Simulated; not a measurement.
# Run report: TiRh, elastic-constant calculation

TiRh (Pm-3m, 2 atoms in the cell), computed with DFT, PBEsol, PAW with the program's default frozen-core files, scalar-relativistic; elastic constants from stresses of strained cells, no spin polarisation.

The structure derives from a Materials Project entry. It belongs to a series of runs on one base structure; here: at zero pressure. Figures and captions count atoms from 1; the log counts them from 0 in places.

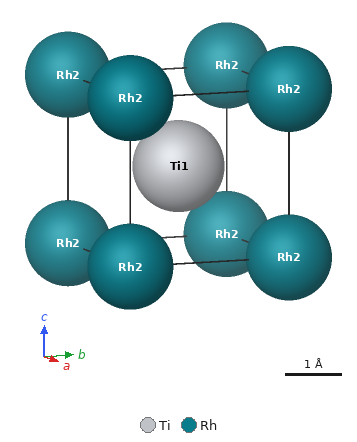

**Figure 1.** The structure (spheres-only view of the cell of the calculation, seen slightly off an axis; atoms are numbered from 1 in the order of the input).

**Summary**

| quantity | value |
| --- | --- |
| outcome | converged |
| space group (tolerance 0.01 Å) | Pm-3m (221) |
| electrons treated | 29 |
| free energy | −8814.1227 eV |
| Fermi energy | 19.169 eV |
| pressure | 0.00 GPa |
| largest force (length of the vector) | under 0.001 eV/Å |
| hardware | 1 thread of Arm Neoverse V2, 24 GiB of memory available, shared host |
| wall time | 63 s |
| peak memory | 0.6 GiB |

**The input**
```yaml
crystal:
  lattice:
    - [3.07146271467, 0.0, 0.0]
    - [0.0, 3.07146271467, 0.0]
    - [0.0, 0.0, 3.07146271467]
  atoms:
    - { symbol: Ti, position: [0.5, 0.5, 0.5] }
    - { symbol: Rh, position: [0.0, 0.0, 0.0] }
kpoints:
  mp_grid: { grid: [16, 16, 16] }
scf:
  occupations: { method: fermi_dirac, width: 0.08 }
hamiltonian:
  xc: pbesol
  pseudopotentials: { kind: paw }
elastic:
  mode: relaxed_ion
  stencil: two_point
  amplitude: 0.005
```

Launched with:
```bash
dft run input.yaml --threads 1 --pin off --max-ram 3072MiB --backend cpu --events-out ev --progress --plain --runs-dir out
```

**Log**
```
Engine: dft, aarch64-unknown-linux-gnu
Pseudopotentials: kind: paw
Pseudopotential: Ti, paw, valence charge 12, recommended cutoff 420 eV (normal), Ti.paw
Pseudopotential: Rh, paw, valence charge 17, recommended cutoff 420 eV (normal), Rh.paw
Functional definition: PBEsol
  exchange = pbesol_x
  correlation = pbesol_c
Crystal: 2 atoms, lattice volume = 28.976 Å³
Basis set: ecut = 420 eV, 587 PW (Γ), exchange–correlation on 48×48×48 points (8 copies of the dense FFT grid, shifted against one another)
Bands: 19, of which v1, the nominal top of the filled ones, is band 15 counted from 1 (14 counted from 0)
Symmetry: 48 space group operations
Space group: Pm-3m (ITA 221), of the structure as read, at distance tolerance 3.1e-5 Å
k-points: 165 of 4096
Non-local potential: Ti, projectors of the file, l = 0: 3, l = 1: 2, l = 2: 3, l = 3: 1
Non-local potential: Rh, projectors of the file, l = 0: 3, l = 1: 2, l = 2: 2, l = 3: 1
PAW form: soft (Blöchl's): semilocal exchange-correlation on the pseudo side does not see the compensation charge
PAW frozen core: Ti, regenerated for the run's functional, and the local potential with it (the file was generated under x = pbe(κ = 0.804, μ = 0.2195149727645171), c = pbe(β = 0.06672455060314922))
PAW frozen core: Rh, regenerated for the run's functional, and the local potential with it (the file was generated under x = pbe(κ = 0.804, μ = 0.2195149727645171), c = pbe(β = 0.06672455060314922))
PAW one-centre angular grid: Ti, 590 points (default); XC on 64 Gauss nodes
PAW one-centre angular grid: Rh, 590 points (default); XC on 64 Gauss nodes
Initial density: superposition of atomic densities (neutral atoms: chi_scale 0, normalization atom), corrected by the library's trained network
Initial wavefunctions: pseudopotential atomic-orbital guess
Functional: x = pbesol(κ = 0.804, μ = 0.12345679012345678), c = pbesol(β = 0.046)
SCF iter   1: F=—  HF=-8814.130874 eV  |F-HF|=—  |Δ(HF+E_count)|=         —  Δρ=1.22e-2  dr2=5.31e-2  ethr=1.77e-3  ⟨swp⟩=4.2  Hψ=12207  notcnv=0
preconditioner: auto → none  [metal: Δε(μ)=0.006 eV  Ē_g=4.814 eV  σ=0.080 eV  W_gap=0.02  n_scr=6 (ndim 8)  ℏωp=24.9 eV  f_vac=0.000  D(μ)=2.83/eV (n_scr^D=32)  sad-step TF]
SCF iter   2: F=—  HF=-8814.125179 eV  |F-HF|=—  |Δ(HF+E_count)|=   5.69e-3  Δρ=6.75e-3  dr2=1.95e-2  ethr=1.83e-4  ⟨swp⟩=2.0  Hψ=4954  notcnv=0
SCF iter   3: F=—  HF=-8814.122726 eV  |F-HF|=—  |Δ(HF+E_count)|=   2.45e-3  Δρ=1.32e-3  dr2=8.11e-4  ethr=6.74e-5  ⟨swp⟩=1.2  Hψ=3184  notcnv=0
SCF iter   4: F=—  HF=-8814.122679 eV  |F-HF|=—  |Δ(HF+E_count)|=   4.69e-5  Δρ=1.74e-4  dr2=5.90e-6  ethr=2.80e-6  ⟨swp⟩=1.5  Hψ=3283  notcnv=0
SCF iter   5: F=—  HF=-8814.122687 eV  |F-HF|=—  |Δ(HF+E_count)|=   7.80e-6  Δρ=1.30e-5  dr2=2.77e-8  ethr=2.03e-8  ⟨swp⟩=2.7  Hψ=5882  notcnv=0
SCF iter   6: F=—  HF=-8814.122688 eV  |F-HF|=—  |Δ(HF+E_count)|=   6.94e-7  Δρ=1.43e-6  dr2=2.91e-10  ethr=9.54e-11  ⟨swp⟩=2.0  Hψ=5564  notcnv=0
SCF iter   7: F=—  HF=-8814.122688 eV  |F-HF|=—  |Δ(HF+E_count)|=  5.64e-11  Δρ=1.98e-7  dr2=6.16e-12  ethr=1.00e-12  ⟨swp⟩=2.4  Hψ=5477  notcnv=0
SCF iter   8: F=-8814.122688 eV  HF=-8814.122688 eV  |F-HF|=1.82e-12  |Δ(HF+E_count)|=  1.82e-12  Δρ=2.01e-8  dr2=9.07e-14  ethr=1.00e-12  ⟨swp⟩=2.8  Hψ=11899  notcnv=0
SCF 1 converged in 8 iterations: F = -8814.122688 eV  dr2 = 9.07e-14
  greatest PAW one-centre occupation: 1.000 electrons in one spin orbital (limit 2), on the Rh atom at site 1 (counted from 0), in its partial waves of l = 0
Crystal: 2 atoms, lattice volume = 28.831 Å³
Symmetry: 16 space group operations
k-points: 405 of 4096
Initial density: handed on by an earlier stage of this run
Initial wavefunctions: those handed on with the density
iter 1 solved again at ethr=8.03e-6 eV; its pass at ethr=3.10e-3 eV (dr2=2.33e-3 eV) is discarded
SCF iter   1: F=—  HF=-8814.122532 eV  |F-HF|=—  |Δ(HF+E_count)|=         —  Δρ=2.27e-3  dr2=2.12e-3  ethr=8.03e-6  ⟨swp⟩=2.6  Hψ=38565  notcnv=0
preconditioner: auto → none  [metal: Δε(μ)=0.002 eV  Ē_g=4.834 eV  σ=0.080 eV  W_gap=0.01  n_scr=6 (ndim 8)  ℏωp=24.9 eV  f_vac=0.000  D(μ)=2.78/eV (n_scr^D=32)]
SCF iter   2: F=—  HF=-8814.122347 eV  |F-HF|=—  |Δ(HF+E_count)|=   1.85e-4  Δρ=8.17e-4  dr2=2.75e-4  ethr=7.32e-6  ⟨swp⟩=1.0  Hψ=7701  notcnv=0
SCF iter   3: F=—  HF=-8814.122316 eV  |F-HF|=—  |Δ(HF+E_count)|=   3.16e-5  Δρ=3.17e-4  dr2=4.17e-5  ethr=9.49e-7  ⟨swp⟩=1.7  Hψ=8490  notcnv=0
SCF iter   4: F=—  HF=-8814.122319 eV  |F-HF|=—  |Δ(HF+E_count)|=   3.11e-6  Δρ=5.83e-5  dr2=3.82e-7  ethr=1.44e-7  ⟨swp⟩=2.1  Hψ=9667  notcnv=0
SCF iter   5: F=—  HF=-8814.122318 eV  |F-HF|=—  |Δ(HF+E_count)|=   6.92e-7  Δρ=1.56e-5  dr2=2.28e-8  ethr=1.32e-9  ⟨swp⟩=2.0  Hψ=13300  notcnv=0
SCF iter   6: F=—  HF=-8814.122318 eV  |F-HF|=—  |Δ(HF+E_count)|=   4.39e-9  Δρ=2.49e-6  dr2=9.97e-10  ethr=7.87e-11  ⟨swp⟩=2.0  Hψ=12643  notcnv=0
SCF iter   7: F=—  HF=-8814.122318 eV  |F-HF|=—  |Δ(HF+E_count)|=  2.84e-10  Δρ=3.20e-7  dr2=1.95e-11  ethr=3.44e-12  ⟨swp⟩=2.4  Hψ=13327  notcnv=0
SCF iter   8: F=—  HF=-8814.122318 eV  |F-HF|=—  |Δ(HF+E_count)|=  1.82e-12  Δρ=7.38e-8  dr2=1.56e-12  ethr=6.71e-14 (applied; sched 1.00e-12)  ⟨swp⟩=2.1  Hψ=12097  notcnv=0
SCF iter   9: F=-8814.122318 eV  HF=-8814.122318 eV  |F-HF|=3.64e-12  |Δ(HF+E_count)|=  3.64e-12  Δρ=1.46e-8  dr2=5.38e-14  ethr=1.00e-12  ⟨swp⟩=2.7  Hψ=29476  notcnv=0
SCF 2 converged in 9 iterations: F = -8814.122318 eV  dr2 = 5.38e-14
Crystal: 2 atoms, lattice volume = 29.121 Å³
iter 1 solved again at ethr=3.10e-9 eV; its pass at ethr=3.10e-3 eV (dr2=8.99e-7 eV) is discarded
SCF iter   1: F=—  HF=-8814.122321 eV  |F-HF|=—  |Δ(HF+E_count)|=         —  Δρ=1.76e-4  dr2=9.01e-7  ethr=3.10e-9  ⟨swp⟩=2.1  Hψ=36797  notcnv=0
preconditioner: auto → none  [metal: Δε(μ)=0.005 eV  Ē_g=4.786 eV  σ=0.080 eV  W_gap=0.01  n_scr=6 (ndim 8)  ℏωp=24.8 eV  f_vac=0.000  D(μ)=2.78/eV (n_scr^D=32)]
SCF iter   2: F=—  HF=-8814.122332 eV  |F-HF|=—  |Δ(HF+E_count)|=   1.05e-5  Δρ=8.66e-5  dr2=1.52e-7  ethr=3.10e-9  ⟨swp⟩=1.0  Hψ=7695  notcnv=0
SCF iter   3: F=—  HF=-8814.122333 eV  |F-HF|=—  |Δ(HF+E_count)|=   9.56e-7  Δρ=1.12e-5  dr2=1.49e-8  ethr=5.23e-10  ⟨swp⟩=1.7  Hψ=8494  notcnv=0
SCF iter   4: F=—  HF=-8814.122333 eV  |F-HF|=—  |Δ(HF+E_count)|=   8.17e-9  Δρ=1.45e-6  dr2=9.16e-11  ethr=5.13e-11  ⟨swp⟩=2.4  Hψ=12065  notcnv=0
SCF iter   5: F=—  HF=-8814.122333 eV  |F-HF|=—  |Δ(HF+E_count)|=  1.29e-10  Δρ=2.27e-7  dr2=4.26e-12  ethr=3.16e-13 (applied; sched 1.00e-12)  ⟨swp⟩=2.1  Hψ=12548  notcnv=0
SCF iter   6: F=-8814.122333 eV  HF=-8814.122333 eV  |F-HF|=3.64e-12  |Δ(HF+E_count)|=    0.00e0  Δρ=4.20e-8  dr2=7.95e-14  ethr=1.00e-12  ⟨swp⟩=2.9  Hψ=31141  notcnv=0
SCF 3 converged in 6 iterations: F = -8814.122333 eV  dr2 = 7.95e-14
Symmetry: 8 space group operations
k-points: 657 of 4096
iter 1 solved again at ethr=1.45e-7 eV; its pass at ethr=3.10e-3 eV (dr2=4.20e-5 eV) is discarded
SCF iter   1: F=—  HF=-8814.122539 eV  |F-HF|=—  |Δ(HF+E_count)|=         —  Δρ=4.87e-4  dr2=2.01e-5  ethr=1.45e-7  ⟨swp⟩=2.8  Hψ=65427  notcnv=0
preconditioner: auto → none  [metal: Δε(μ)=0.001 eV  Ē_g=4.817 eV  σ=0.080 eV  W_gap=0.00  n_scr=6 (ndim 8)  ℏωp=24.9 eV  f_vac=0.000  D(μ)=2.77/eV (n_scr^D=32)]
SCF iter   2: F=—  HF=-8814.122545 eV  |F-HF|=—  |Δ(HF+E_count)|=   5.99e-6  Δρ=2.02e-4  dr2=3.33e-6  ethr=6.93e-8  ⟨swp⟩=1.0  Hψ=12483  notcnv=0
SCF iter   3: F=—  HF=-8814.122542 eV  |F-HF|=—  |Δ(HF+E_count)|=   3.00e-6  Δρ=1.95e-5  dr2=2.81e-8  ethr=1.15e-8  ⟨swp⟩=1.0  Hψ=12561  notcnv=0
SCF iter   4: F=—  HF=-8814.122543 eV  |F-HF|=—  |Δ(HF+E_count)|=   4.36e-7  Δρ=1.44e-6  dr2=3.00e-10  ethr=9.68e-11  ⟨swp⟩=2.1  Hψ=17276  notcnv=0
SCF iter   5: F=—  HF=-8814.122543 eV  |F-HF|=—  |Δ(HF+E_count)|=  4.73e-11  Δρ=5.75e-7  dr2=5.69e-11  ethr=1.03e-12  ⟨swp⟩=2.4  Hψ=23952  notcnv=0
SCF iter   6: F=—  HF=-8814.122543 eV  |F-HF|=—  |Δ(HF+E_count)|=  1.27e-11  Δρ=1.22e-7  dr2=1.25e-12  ethr=1.96e-13 (applied; sched 1.00e-12)  ⟨swp⟩=2.6  Hψ=21456  notcnv=0
SCF iter   7: F=-8814.122543 eV  HF=-8814.122543 eV  |F-HF|=0.00e0  |Δ(HF+E_count)|=    0.00e0  Δρ=1.35e-8  dr2=1.01e-14  ethr=1.00e-12  ⟨swp⟩=4.0  Hψ=41117  notcnv=0
SCF 4 converged in 7 iterations: F = -8814.122543 eV  dr2 = 1.01e-14
iter 1 solved again at ethr=9.71e-11 eV; its pass at ethr=3.10e-3 eV (dr2=2.82e-8 eV) is discarded
SCF iter   1: F=—  HF=-8814.122535 eV  |F-HF|=—  |Δ(HF+E_count)|=         —  Δρ=2.49e-5  dr2=2.71e-8  ethr=9.71e-11  ⟨swp⟩=2.4  Hψ=62883  notcnv=0
SCF iter   2: F=—  HF=-8814.122543 eV  |F-HF|=—  |Δ(HF+E_count)|=   7.88e-6  Δρ=1.21e-5  dr2=5.15e-9  ethr=9.36e-11  ⟨swp⟩=2.3  Hψ=18178  notcnv=0
SCF iter   3: F=—  HF=-8814.122543 eV  |F-HF|=—  |Δ(HF+E_count)|=   7.55e-9  Δρ=3.47e-6  dr2=3.64e-10  ethr=1.78e-11  ⟨swp⟩=1.0  Hψ=12499  notcnv=0
SCF iter   4: F=—  HF=-8814.122543 eV  |F-HF|=—  |Δ(HF+E_count)|=  6.38e-10  Δρ=4.70e-7  dr2=1.88e-11  ethr=1.26e-12  ⟨swp⟩=2.5  Hψ=21440  notcnv=0
SCF iter   5: F=—  HF=-8814.122543 eV  |F-HF|=—  |Δ(HF+E_count)|=  1.09e-11  Δρ=4.57e-8  dr2=3.05e-13  ethr=6.47e-14 (applied; sched 1.00e-12)  ⟨swp⟩=1.5  Hψ=15596  notcnv=0
SCF iter   6: F=-8814.122543 eV  HF=-8814.122543 eV  |F-HF|=3.64e-12  |Δ(HF+E_count)|=  1.82e-12  Δρ=8.68e-9  dr2=1.12e-14  ethr=1.00e-12  ⟨swp⟩=3.9  Hψ=37188  notcnv=0
SCF 5 converged in 6 iterations: F = -8814.122543 eV  dr2 = 1.12e-14
SCF converged after 8 iterations
Free energy (F): -8814.122688 eV
Harris-Foulkes:  -8814.122688 eV  (|F-HF|=1.82e-12)
Internal energy: -8814.064617 eV  (E = F + TS)
E sigma→0 (E₀):  -8814.093652 eV
Entropy (-TS):   -0.058071 eV (-29.035 meV/atom)
Fermi energy:    19.169164 eV
--- Per-component energies (eV) ---
  E_band       = -242.826841
  E_kinetic    = 847.824375
  E_local      = -2418.878481  (includes V_loc(G=0)·N_el)
  E_nonlocal   = 365.014743
  E_hartree    = 903.257656
  E_xc         = -318.734816
  E_vxc        = -401.363476  (∫ρ·V_xc dr)
  E_paw        = -4546.151683  (= ΣΔE_a)
  E_vpaw       = -441.940261  (= ΣTr[D̂ρ^β])
  E_aug_tail   = 0.000939  (compensation charges beyond the density's cutoff)
  E_ewald      = -3646.812935
  E_core_change = 0.415584  (= ΣΔE_core)
  E_smearing   = -0.058071  (= −TS)
  E_closure    = -0.000000  (closes the sum)
  Σ components = -8814.122688   (vs F -8814.122688, Δ=0.00e0)
--- Forces (eV/Å), atoms counted from 1 ---
  atom   1  Ti     0.00000000     0.00000000     0.00000000
  atom   2  Rh    -0.00000000     0.00000000    -0.00000000
  max |Σ_I F_I| component: 4.15e-29 eV/Å
--- Stress (GPa, compression-positive) ---
        0.003015       0.000000       0.000000
        0.000000       0.003015       0.000000
        0.000000       0.000000       0.003015
  P = ⅓ Tr σ = 0.0030 GPa (0.030 kbar)
--- Band table (eV; the first three rows and the last of 165) ---
  k-point 0: bands = ["-59.7638", "-38.1024", "-27.6545", "-27.6545", "-27.6545", "-14.3447", "-14.3447", "-14.3447", "11.4365", "13.6916", "13.6916", "16.6958", "16.6958", "16.6958", "19.9701", "19.9701", "21.7489", "21.7489", "21.7489"]
  k-point 1: bands = ["-59.7635", "-38.1018", "-27.6579", "-27.6540", "-27.6540", "-14.3542", "-14.3445", "-14.3445", "11.5161", "13.7268", "13.7463", "16.6822", "16.6822", "16.7171", "19.9063", "19.9934", "21.6176", "21.6176", "21.7144"]
  k-point 2: bands = ["-59.7628", "-38.0999", "-27.6677", "-27.6528", "-27.6528", "-14.3811", "-14.3440", "-14.3440", "11.7502", "13.8305", "13.9046", "16.6445", "16.6445", "16.7793", "19.7216", "20.0579", "21.2790", "21.2790", "21.6150"]
  k-point 164: bands = ["-59.7439", "-38.0373", "-27.7333", "-27.7333", "-27.7333", "-14.5401", "-14.5401", "-14.5401", "14.9581", "14.9581", "14.9581", "17.2431", "17.2431", "17.2431", "18.3540", "18.3540", "21.6977", "21.6977", "27.5286"]
--- Elastic constants: 2 strain directions × 2 members + reference (group order 48) ---
  dense FFT box of the reference and of every strained cell: 24×24×24
  strains applied: 11, 23; error gains: componentwise 1.00 (the most a stress slope's error grows in a printed constant), spectral 1.73 (1 for all six strains in a standard setting)
  C = ∂σ_k/∂η_j (tension-positive GPa; Voigt order 11 22 33 23 13 12):
       160.577    229.527    229.527     -0.000     -0.000     -0.000
       229.527    160.577    229.527     -0.000     -0.000     -0.000
       229.527    229.527    160.577     -0.000     -0.000     -0.000
        -0.000     -0.000     -0.000     64.284      0.000      0.000
         0.000      0.000     -0.000      0.000     64.284      0.000
         0.000     -0.000      0.000      0.000      0.000     64.284
  reference stress σ⁰ (GPa):     -0.003     -0.003     -0.003     -0.000     -0.000     -0.000
  C* (energy form; C + prestress term) asymmetry max|C*_kj − C*_jk| = 1.990e-13 GPa — a small one proves nothing (zero by symmetry where the batch's group is 432, −43m or m−3m); a large one is finite-difference/SCF noise where every solve meets its electron count
  moduli (Voigt/Reuss/Hill, GPa): K = 206.54/206.54/206.54   G = 24.78/-440.72/-207.97   E = -939.11   ν = 1.258
  mechanically stable: NO (min eigenvalue of sym C = -68.95 GPa)
  strain η (Voigt 11):  stress-route row diagonal C_11 = 160.58 GPa, energy-path curvature d²(F+E_count+ΔE)/dδ²/Ω₀ = 160.54 GPa
         δ    σ_11 (GPa)             F (eV)   n_scf  n_hpsi   n_pw
    -5.000e-3      -0.8207       -8814.1223180       9  151242    587   relax 0 steps, max|allowed force component| 1.55e-28 eV/Å
     5.000e-3       0.7851       -8814.1223327       6  114750    587   relax 0 steps, max|allowed force component| 1.54e-28 eV/Å
  strain η (Voigt 23):  stress-route row diagonal C_44 = 64.28 GPa, energy-path curvature d²(F+E_count+ΔE)/dδ²/Ω₀ = 64.27 GPa
         δ    σ_23 (GPa)             F (eV)   n_scf  n_hpsi   n_pw
    -5.000e-3      -0.3214       -8814.1225428       7  204012    587   relax 0 steps, max|allowed force component| 7.89e-31 eV/Å
     5.000e-3       0.3214       -8814.1225428       6  177514    587   relax 0 steps, max|allowed force component| 3.25e-30 eV/Å
```

**File elastic.tsv**
```
# convention: tension-positive GPa; Voigt order 11 22 33 23 13 12; engineering shear strains; stresses and constants hold the Pulay correction, whose part of sigma0, of c and of each member's stress the lines and columns named pulay_correction_..._gpa give (of
# sigma0_gpa = -3.0148186677e-3 -3.0148186677e-3 -3.0148186677e-3 -0.0000000000e0 -0.0000000000e0 -0.0000000000e0
# pulay_correction_sigma0_gpa = -5.2998042017e-2 -5.2998042017e-2 -5.2998042017e-2 -0.0000000000e0 -0.0000000000e0 -0.0000000000e0
# c_energy_asymmetry_gpa = 1.9895196601e-13
# group_order = 48
# error_gain_componentwise = 1.0000000000e0	error_gain_spectral = 1.7320508076e0
# k_voigt_gpa = 2.0654367566e2	k_reuss_gpa = 2.0654367566e2	k_hill_gpa = 2.0654367566e2
# g_voigt_gpa = 2.4780419072e1	g_reuss_gpa = -4.4072185814e2	g_hill_gpa = -2.0797071953e2
# youngs_gpa = -9.3911247837e2	poisson = 1.2577997530e0
# min_eigenvalue_gpa = -6.8950235239e1	stable = false
# k	c_k1_gpa	c_k2_gpa	c_k3_gpa	c_k4_gpa	c_k5_gpa	c_k6_gpa	c_energy_k1_gpa	c_energy_k2_gpa	c_energy_k3_gpa	c_energy_k4_gpa	c_energy_k5_gpa	c_energy_k6_gpa	pulay_correction_c_k1_gpa	pulay_correction_c_k2_gpa	pulay_correction_c_k3_gpa	pulay_correction_c_k4_gpa	pu
```
